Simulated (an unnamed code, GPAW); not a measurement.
# In2SeS (model structure) sheet: optical absorption, part 2 of 2

Wanted: the polarisability per area and the absorbance of a In2SeS (model structure) sheet. The structure is a model built here, which may or may not match a known phase. The cell is first relaxed with the unnamed code.

GPAW 26.7.0; DFT, PBE, plane-wave PAW (GPAW data sets), scalar-relativistic, RPA, optical limit.

So far: The structure; Relaxation.

## 3. Ground state

The self-consistent density comes first; it also tells whether there is a gap, which decides the occupations and the need for a Drude term.

This step: DFT, PBE, plane-wave PAW (GPAW data sets), scalar-relativistic, ground state (GPAW 26.7.0).

The cell differs from the one that the last finished run ended in (c 34.141 → 21.307 Å).

Contents of gs.py:

```python
from ase import Atoms
from ase.dft.bandgap import bandgap
from gpaw import GPAW, PW, FermiDirac

atoms = Atoms(['In', 'In', 'Se', 'S'],
              cell=[[4.003211067677, -0.000000000029, 0.000000000000],
                    [-2.001605533814, 3.466882481334, 0.000000000000],
                    [0.000000000000, 0.000000000000, 21.307304560000]],
              scaled_positions=[[0.000000000000, 0.000000000000, 0.570738207200],
                                [0.000000000000, 0.000000000000, 0.438103152800],
                                [0.333333333333, 0.666666666667, 0.376264429400],
                                [0.333333333333, 0.666666666667, 0.623735570600]],
              pbc=[True, True, False])
atoms.calc = GPAW(mode=PW(450), xc='PBE', kpts={'size': (7, 7, 1), 'gamma': True},
                  occupations=FermiDirac(0.05), maxiter=150, txt='gs.txt')
print('energy (eV)', atoms.get_potential_energy())
print('Fermi level (eV)', atoms.calc.get_fermi_level())
print('valence electrons', atoms.calc.get_number_of_electrons())
print('gap (eV)', bandgap(atoms.calc, output=None)[0])
print('direct gap (eV)', bandgap(atoms.calc, direct=True, output=None)[0])
atoms.calc.write('gs.gpw')
```

Command:

```
OMP_NUM_THREADS=1 python gs.py
```

Numbers of over 12 decimals in the logs are rounded to 6 here.

Output:

```text
__  _  _
 | _ |_)|_||  |
 |__||  | ||/\| - 26.7.0

Versions:
  Python: 3.12.14
  ASE:    3.29.0
  Numpy:  2.5.5
  Scipy:  1.18.1
  Libxc:  7.0.0

Input parameters:
  mode=PW(ecut=450.000000),
  kpts=MonkhorstPack(size=(7, 7, 1), gamma=True),
  maxiter=150,
  occupations=Occupations(name='fermi-dirac', width=0.05, fixmagmom=False),
  xc=XC(name='PBE')

Diagonalizing LCAO Hamiltonian
Converting LCAO to pw mode

         S

       In

       InSe

Atoms  # Å, Bohr magnetons
|   | symbol |        x |        y |         z |    initial magnetic moments |
| 0 |     In | 0.000000 | 0.000000 | 12.160893 | ( 0.0000,  0.0000,  0.0000) |
| 1 |     In | 0.000000 | 0.000000 |  9.334797 | ( 0.0000,  0.0000,  0.0000) |
| 2 |     Se | 0.000000 | 2.311255 |  8.017181 | ( 0.0000,  0.0000,  0.0000) |
| 3 |      S | 0.000000 | 2.311255 | 13.290124 | ( 0.0000,  0.0000,  0.0000) |

Unit cell  # Å
| periodic |         x |         y |         z |   lengths |     angles |
|      yes |  4.003211 | -0.000000 |  0.000000 |  4.003211 |  90.000000 |
|      yes | -2.001606 |  3.466882 |  0.000000 |  4.003211 |  90.000000 |
|       no |  0.000000 |  0.000000 | 21.307305 | 21.307305 | 120.000000 |

Number of symmetries: 6
Symmetry operations  # r_c * U_cc + t_c -> r_c
|   | kind |            matrix            |
| 0 |  σ   |  1, 1, 0,  0,-1, 0,  0, 0, 1 |
| 1 |  E   |  1, 0, 0,  0, 1, 0,  0, 0, 1 |
| 2 |  C3  |  0, 1, 0, -1,-1, 0,  0, 0, 1 |
| 3 |  σ   |  0,-1, 0, -1, 0, 0,  0, 0, 1 |
| 4 |  σ   | -1, 0, 0,  1, 1, 0,  0, 0, 1 |
| 5 |  C3  | -1,-1, 0,  1, 0, 0,  0, 0, 1 |

BZ-sampling:
  Number of BZ points: 49
  Number of IBZ points: 8

  Monkhorst-Pack size: [7, 7, 1]
  Monkhorst-Pack shift: [0, 0, 0]

K-points  # in reciprocal-cell coordinates
|   |                                coordinates |     weight |
| 0 | (  0.00000000,   0.00000000,   0.00000000) | 0.02040816 |
| 1 | (  0.14285714,   0.00000000,   0.00000000) | 0.12244898 |
| 2 | (  0.28571429,  -0.14285714,   0.00000000) | 0.12244898 |
| 3 | (  0.28571429,   0.00000000,   0.00000000) | 0.12244898 |
| 4 | (  0.42857143,  -0.14285714,   0.00000000) | 0.24489796 |
| 5 | (  0.42857143,   0.00000000,   0.00000000) | 0.12244898 |
| 6 | (  0.42857143,   0.28571429,   0.00000000) | 0.12244898 |
| 7 | (  0.42857143,   0.42857143,   0.00000000) | 0.12244898 |

Plane wave coefficients: 6435
Cutoff: 450.000000 eV

Spin-components: 1 (collinear spins)
Bands:           26
Projectors:      22
Spin-degeneracy: 2
Datatype:        complex128

Parallelization:
  kpt:    1
  domain: 1
  band:   1

Density:
  Valence electrons: 38.0
  Components: 1
  Grid points: [ 20  20 105]
  Charge: 0.0  # |e|

Potential:
  Grid points: [ 20  20 105]

species:
  In:
    name:    Indium
    id:
    Z:       49.0
    valence: 13
    core:    36
    charge:  0.0  # [|e|]
    compensation charges:
      type: gauss
      rc: 0.36  # [Å]
      lmax: 2
    cutoffs:
      filter: 2.09  # [Å]
      core: 2.48  # [Å]
    projectors
    | kind |    occ | energy [eV] | rcut [Å] |
    |   5s |  2.000 |      -8.203 |    1.185 |
    |   5p |  1.000 |      -2.521 |    1.244 |
    |   4d | 10.000 |     -18.629 |    1.148 |
    |    s |        |      19.008 |    1.185 |
    |    p |        |      24.691 |    1.244 |
    |    d |        |       8.583 |    1.148 |

    Using partial waves for In as LCAO basis

  Se:
    name:    Selenium
    id:
    Z:       34.0
    valence: 6
    core:    28
    charge:  0.0  # [|e|]
    compensation charges:
      type: gauss
      rc: 0.27  # [Å]
      lmax: 2
    cutoffs:
      filter: 1.77  # [Å]
      core: 2.67  # [Å]
    projectors
    | kind |    occ | energy [eV] | rcut [Å] |
    |   4s |  2.000 |     -17.277 |    0.847 |
    |   4p |  4.000 |      -6.512 |    1.005 |
    |    s |        |       9.935 |    0.847 |
    |    p |        |      20.699 |    1.005 |
    |    d |        |       0.000 |    0.847 |

    Using partial waves for Se as LCAO basis

  S:
    name:    Sulfur
    id:
    Z:       16.0
    valence: 6
    core:    10
    charge:  0.0  # [|e|]
    compensation charges:
      type: gauss
      rc: 0.24  # [Å]
      lmax: 2
    cutoffs:
      filter: 1.77  # [Å]
      core: 1.66  # [Å]
    projectors
    | kind |    occ | energy [eV] | rcut [Å] |
    |   3s |  2.000 |     -17.254 |    0.974 |
    |   3p |  4.000 |      -7.008 |    0.979 |
    |    s |        |       9.957 |    0.974 |
    |    p |        |      20.203 |    0.979 |
    |    d |        |       0.000 |    0.900 |

    Using partial waves for S as LCAO basis

Reference energy: -396911.991348  # eV

eigensolver:
  PPCG
  Converge bands: occupied
  niter=2

density mixing:
  MSR1-Mixer
  Pratt-step length: 0.05
  Maximum mixing coefficient: 0.75
  Old densities: 10
  SVD Regularization: 0.005
  Good broyden scale: 1.0
  Trust region scale: 1.0
  Backstep threshold: 4.0
  History deletion threshold: 6.0
  Fourier metric: weight=20.0, sigma=0.015

occupation numbers:
  Fermi-Dirac:
    width: 0.0500  # eV

poisson solver:
  ecut: 3600.000000  # eV

xc functional:
  name: PBE with 2 nearest neighbor stencil

convergence criteria:
- Maximum [total energy] change in last 3 cyles: 0.0005 eV / valence electron
- Maximum integral of absolute [dens]ity change: 0.0001 electrons / valence electron
- Maximum integral of absolute [eigenst]ate change: 4e-08 eV^2 / valence electron
maximum number of iterations: 150

SCF iterations
|iter     |      energy | eigst |  dens |
|iter:   1||  -15.689979 | -0.39 |       |
|iter:   2||  -15.548238 | -1.92 | -1.18 |
|iter:   3||  -15.174973 | -1.76 | -1.23 |
|iter:   4||  -15.155034 | -2.52 | -1.63 |
|iter:   5||  -15.172274 | -2.98 | -2.08 |
|iter:   6||  -15.151130 | -3.30 | -2.13 |
|iter:   7||  -15.149542 | -3.89 | -2.54 |
|iter:   8||  -15.149578c| -5.19 | -3.19 |
|iter:   9||  -15.149582c| -6.30 | -3.74 |
|iter:  10||  -15.149583c| -7.02 | -4.27c|
|iter:  11||  -15.149583c| -7.83c| -4.89c|

Converged in 11 steps
Energy contributions relative to reference atoms: (reference = -396911.991348)

Energy contributions:
  Kinetic:          37.971386
  Coulomb:         -36.684426
  Zero:              0.420720
  External:          0.000000
  Xc:              -16.857263
  Entropy:          -0.000000
  Spinorbit:         0.000000
  ----------------------------
  Free energy:     -15.149583
  Extrapolated:    -15.149583

dipole moment: (-15.484401, -22.081427, -0.024702)  # |e|*Ang

Fermi level: -1.538
Eigenvalues  # (at kpt = [0.000, 0.000, 0.000])
| band index |      eig [eV] | occ [0-2] |
|          0 |       -16.252 |     2.000 |
|        ... |               |           |
|         11 |       -14.558 |     2.000 |
|         12 |        -7.544 |     2.000 |
|         13 |        -5.259 |     2.000 |
|         14 |        -3.362 |     2.000 |
|         15 |        -3.362 |     2.000 |
|         16 |        -2.648 |     2.000 |
|         17 |        -2.648 |     2.000 |
|         18 |        -2.424 |     2.000 |
|         19 |        -0.844 |     0.000 |
|         20 |         0.531 |     0.000 |
|         21 |         2.794 |     0.000 |
|         22 |         2.794 |     0.000 |
|         23 |         3.298 |     0.000 |
|         24 |         3.462 |     0.000 |
|         25 |         4.004 |     0.000 |

Gap: 1.498 eV
Transition (v -> c):
  (s=0, k=1, n=18, [0.14, 0.00, 0.00]) -> (s=0, k=0, n=19, [0.00, 0.00, 0.00])
Direct/indirect transitions are different
Direct gap: 1.579 eV
Transition at: (s=0, k=0, n=18, [0.00, 0.00, 0.00])
vacuum-level: 3.790  # V

--- standard output ---
energy (eV) -15.149583
Fermi level (eV) -1.538239
valence electrons 38.0
gap (eV) 1.498052
direct gap (eV) 1.579434
```

Read-outs, printed or worked out from the files:

* energy: -15.15 eV
* Fermi energy: -1.538 eV
* gap on the k-mesh: 1.498 eV
* direct gap on the mesh: 1.579 eV
* electrons: 38

There is a gap, 1.50 eV on this mesh (points off the mesh can give less), so no carriers' term is needed.

## 4. Bands for the response

The response needs many more empty bands than the density does.

This step: DFT, PBE, plane-wave PAW (GPAW data sets), scalar-relativistic, bands at fixed density (GPAW 26.7.0).

Contents of nscf.py:

```python
from ase.dft.bandgap import bandgap
from gpaw import GPAW, FermiDirac

calc = GPAW('gs.gpw').fixed_density(kpts={'size': (18, 18, 1), 'gamma': True}, nbands=73, convergence={'bands': 67},
                                    occupations=FermiDirac(0.001), txt='nscf.txt')
print('gap (eV)', bandgap(calc, output=None)[0])
print('direct gap (eV)', bandgap(calc, direct=True, output=None)[0])
print('top band over the Fermi level (eV)', min(calc.get_eigenvalues(kpt=k)[66] for k in range(len(calc.get_ibz_k_points()))) - calc.get_fermi_level())
calc.write('full.gpw', mode='all')
```

Command:

```
OMP_NUM_THREADS=1 python nscf.py
```

Output:

```text
Diagonalizing LCAO Hamiltonian
Converting LCAO to pw mode
convergence criteria:
- Maximum integral of absolute [eigenst]ate change: 4e-08 eV^2 / valence electron
maximum number of iterations: 150

SCF iterations
|iter     |      energy | eigst |  dens |
|iter:   1||             | +3.45 |       |
|iter:   2||             | +2.09 |       |
|iter:   3||             | +1.19 |       |
|iter:   4||             | +0.34 |       |
|iter:   5||             | -0.28 |       |
|iter:   6||             | -0.74 |       |
|iter:   7||             | -1.22 |       |
|iter:   8||             | -1.61 |       |
|iter:   9||             | -2.02 |       |
|iter:  10||             | -2.39 |       |
|iter:  11||             | -2.82 |       |
|iter:  12||             | -3.23 |       |
|iter:  13||             | -3.71 |       |
|iter:  14||             | -4.18 |       |
|iter:  15||             | -4.69 |       |
|iter:  16||             | -5.17 |       |
|iter:  17||             | -5.65 |       |
|iter:  18||             | -6.12 |       |
|iter:  19||             | -6.57 |       |
|iter:  20||             | -6.97 |       |
|iter:  21||             | -7.29 |       |
|iter:  22||             | -7.59c|       |
SCF steps: 22
  __  _  _
 | _ |_)|_||  |
 |__||  | ||/\| - 26.7.0

Versions:
  Python: 3.12.14
  ASE:    3.29.0
  Numpy:  2.5.5
  Scipy:  1.18.1
  Libxc:  7.0.0

Input parameters:
  mode=PW(ecut=450.000000),
  convergence={'bands': 67},
  gpts=array([ 20,  20, 105]),
  kpts=MonkhorstPack(size=(18, 18, 1), gamma=True),
  maxiter=150,
  nbands=73,
  occupations=Occupations(name='fermi-dirac', width=0.001, fixmagmom=False),
  parallel={},
  xc=XC(name='PBE')

--- standard output ---
gap (eV) 1.495863
direct gap (eV) 1.579434
top band over the Fermi level (eV) 17.709517
```

Numbers from this step:

* gap on the k-mesh: 1.496 eV

## 5. Dielectric function, RPA

Transitions between filled and empty bands, summed over the zone, give the optical response, so mesh, band count and broadening shape it.

The induced potential is part of this response.

This step: DFT, PBE, plane-wave PAW (GPAW data sets), scalar-relativistic, RPA, optical limit (GPAW 26.7.0).

Contents of df.py:

```python
from gpaw.response.df import DielectricFunction

df = DielectricFunction('full.gpw', frequencies={'type': 'nonlinear', 'domega0': 0.03, 'omega2': 8},
                        ecut=80,
                        eta=0.1,
                        nbands=67,
                        truncation='2D',
                        txt='df.txt')
for direction in ['x', 'z']:
    df.get_polarizability(xc='RPA', direction=direction, filename=f'df_{direction}.csv')
```

Command:

```
OMP_NUM_THREADS=1 python df.py
```

Output:

```text
Using integrator: PointIntegrator
NonLinearFrequencyDescriptor(from 0.000 to 33.871 eV, 411 points)
Nonperiodic BCs:  [False False  True]
Using integrator: PointIntegrator
NonLinearFrequencyDescriptor(from 0.000 to 33.871 eV, 411 points)
Nonperiodic BCs:  [False False  True]

Calculating chi0 body with:
    Ground state adapter containing:
    Number of spins: 1
    Number of kpoints: 324
    Number of irreducible kpoints: 37
    Number of completely occupied states: 19
    Number of partially occupied states: 19

    Linear response parametrization:
    q_c: [0.0, 0.0, 0.0]
    Number of frequency points: 411
    Planewave cutoff: 80.0
    Number of bands: 67
    Number of planewaves: 457
    Broadening (eta): 0.1

Integrating chi0 body.

Symmetries of q_c:
    Direct symmetries (Uq -> q): 6
    Indirect symmetries (TUq -> q): 6
In total 12 allowed symmetries.

37 groups of equivalent kpoints. 88.580247% reduction.

Integral kind: spectral function

Calculating chi0 optical extensions with:
    Ground state adapter containing:
    Number of spins: 1
    Number of kpoints: 324
    Number of irreducible kpoints: 37
    Number of completely occupied states: 19
    Number of partially occupied states: 19

    Linear response parametrization:
    Number of frequency points: 411
    Planewave cutoff: 80.0
    Number of bands: 67
    Number of planewaves: 457
    Broadening (eta): 0.1
Integrating chi0 head and wings.

Symmetries of q_c:
    Direct symmetries (Uq -> q): 6
    Indirect symmetries (TUq -> q): 6
In total 12 allowed symmetries.

37 groups of equivalent kpoints. 88.580247% reduction.

Integral kind: spectral function wings
```

This step gave:

```
static polarisability along x : 3.810 Å
strongest absorbance peak     : 4.616 eV
peak absorbance               : 18.18 %
```

Some rows of df_x.csv (energy; Re and Im without local fields; Re and Im with them):

```text
0.000000, 4.569815, 0.000000, 3.809506, 0.000000
0.460735, 4.629220, 0.026460, 3.857200, 0.021255
0.943989, 4.838465, 0.063433, 4.025588, 0.051177
1.451455, 5.330447, 0.152831, 4.425554, 0.125839
1.984998, 6.028979, 1.023583, 4.972218, 0.887401
2.546682, 6.807253, 1.311374, 5.430703, 1.088676
3.138794, 7.711822, 4.044971, 6.096455, 2.929337
3.763875, 6.076256, 7.812129, 5.069934, 5.866385
4.424758, 0.322887, 9.936601, 1.916515, 7.865539
5.124608, -1.244985, 5.615248, -0.920131, 4.519480
5.866977, -0.101715, 4.542766, -0.142077, 3.608683
6.655862, -2.268711, 4.860511, -1.124216, 4.101459
7.495775, -2.326541, 2.368323, -1.841357, 2.333623
8.391833, -2.169281, 1.399504, -1.901668, 1.512168
9.349861, -1.499759, 1.294916, -1.208551, 1.204601
10.376517, -1.510394, 0.825941, -1.236354, 0.872614
11.479449, -1.256605, 0.559864, -1.077529, 0.648077
12.667487, -0.877282, 0.374944, -0.777695, 0.366676
13.950874, -0.718692, 0.356834, -0.589591, 0.289150
15.341572, -0.602916, 0.281292, -0.419588, 0.317671
16.853625, -0.537801, 0.232027, -0.408902, 0.292116
```

The absorbance of the free sheet, E ∥ x has structure finer than the step of the table below, so its rows give means over 1 eV, whole bins alone (the curve runs from 0 to 17.6 eV). Peaks (eV: height): 4.6: 18.2, 6.8: 15.7.

Values under the direct gap are tails of Lorentzian lines. Absorbance of the free sheet, E ∥ x against photon energy; means over each step:

| photon energy (eV) | absorbance of the free sheet, E ∥ x (%) |
| --- | --- |
| 1 | 0.0459 |
| 2 | 0.927 |
| 3 | 4.83 |
| 4 | 14.2 |
| 5 | 14.6 |
| 6 | 13.2 |
| 7 | 12.7 |
| 8 | 8.84 |
| 9 | 6.44 |
| 10 | 6.60 |
| 11 | 5.12 |
| 12 | 3.52 |
| 13 | 2.86 |
| 14 | 2.58 |
| 15 | 2.93 |
| 16 | 3.19 |
| 17 | 2.97 |

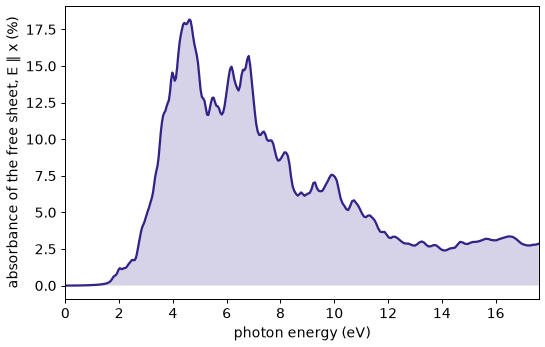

Absorbance of the free sheet, E ∥ x, plotted against photon energy.

The Im polarisability per area has structure finer than the step of the table below, so its rows give means over 1 eV, whole bins alone (the curve runs from 0 to 17.6 eV). Peaks (eV: height): E ∥ x 4.4: 7.89; E ∥ z 13.3: 1.39.

Values under the direct gap are tails of Lorentzian lines. Im polarisability per area against photon energy; means over each step:

| photon energy (eV) | E ∥ x (Å) | E ∥ z (Å) |
| --- | --- | --- |
| 1 | 0.0634 | 0.00163 |
| 2 | 0.695 | 0.0144 |
| 3 | 2.60 | 0.0228 |
| 4 | 6.55 | 0.0410 |
| 5 | 5.54 | 0.0804 |
| 6 | 3.99 | 0.122 |
| 7 | 3.32 | 0.0873 |
| 8 | 1.92 | 0.146 |
| 9 | 1.20 | 0.298 |
| 10 | 1.12 | 0.292 |
| 11 | 0.774 | 0.611 |
| 12 | 0.479 | 0.785 |
| 13 | 0.356 | 1.19 |
| 14 | 0.298 | 1.09 |
| 15 | 0.316 | 0.680 |
| 16 | 0.324 | 0.499 |
| 17 | 0.283 | 0.445 |

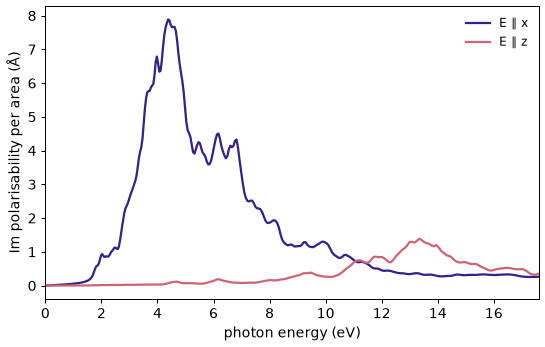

Im polarisability per area, plotted against photon energy.

Re polarisability per area against photon energy:

| photon energy (eV) | E ∥ x (Å) | E ∥ z (Å) |
| --- | --- | --- |
| 0 | 3.81 | 0.540 |
| 1 | 4.06 | 0.546 |
| 2 | 4.94 | 0.560 |
| 3 | 6.03 | 0.572 |
| 4 | 3.99 | 0.607 |
| 5 | -1.34 | 0.595 |
| 6 | 0.0631 | 0.681 |
| 7 | -2.43 | 0.642 |
| 8 | -1.61 | 0.751 |
| 9 | -1.21 | 0.829 |
| 10 | -1.23 | 0.785 |
| 11 | -1.15 | 1.00 |
| 12 | -0.943 | 0.697 |
| 13 | -0.696 | 0.688 |
| 14 | -0.576 | -0.0877 |
| 15 | -0.442 | -0.0964 |
| 16 | -0.399 | 0.0214 |
| 17 | -0.391 | 0.00203 |

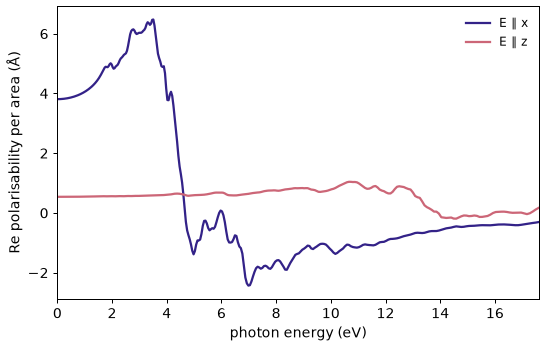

Re polarisability per area, plotted against photon energy.

## 6. Summary of results

```
static polarisability along x : 3.81 Å
strongest absorbance peak     : 4.62 eV
peak absorbance               : 18.2 %
```

**Reading.** At this level (PBE, RPA) the In2SeS sheet has a static in-plane polarisability of 3.81 Å and absorbs 1.2 % of green light at normal incidence. In the base run the highest peak of the absorbance is 18.2 % of normally incident light, at 4.62 eV (E ∥ x, up to 18 eV). On the mesh the gap is 1.50 eV and the least direct gap 1.58 eV, so on this mesh the band edges lie at different points. Excitons and phonon-assisted transitions are missing; PBE gaps are as a rule too small, which pulls the onset down and the polarisability up. Spin-orbit coupling is left out although heavy atoms are present. The sum runs over mesh points, so small or evenly spaced maxima can still be ripples of the mesh. The curves end at 18 eV, about where the summed bands run out. GPAW gives the polarisability directly, with the Coulomb interaction cut off across the sheet.

[Machine, clock and banner lines and Python warnings are left out of the logs.]

[Logs are printed without paths, hosts, clocks, repeated set-up lines and the standing remarks that a program may print on its own settings, such as how far it seeks lower states.]

[Hosts, paths, dates, database ids (printed as entryN), source tags and the programs' standing remarks are cut or masked in the printed files.]
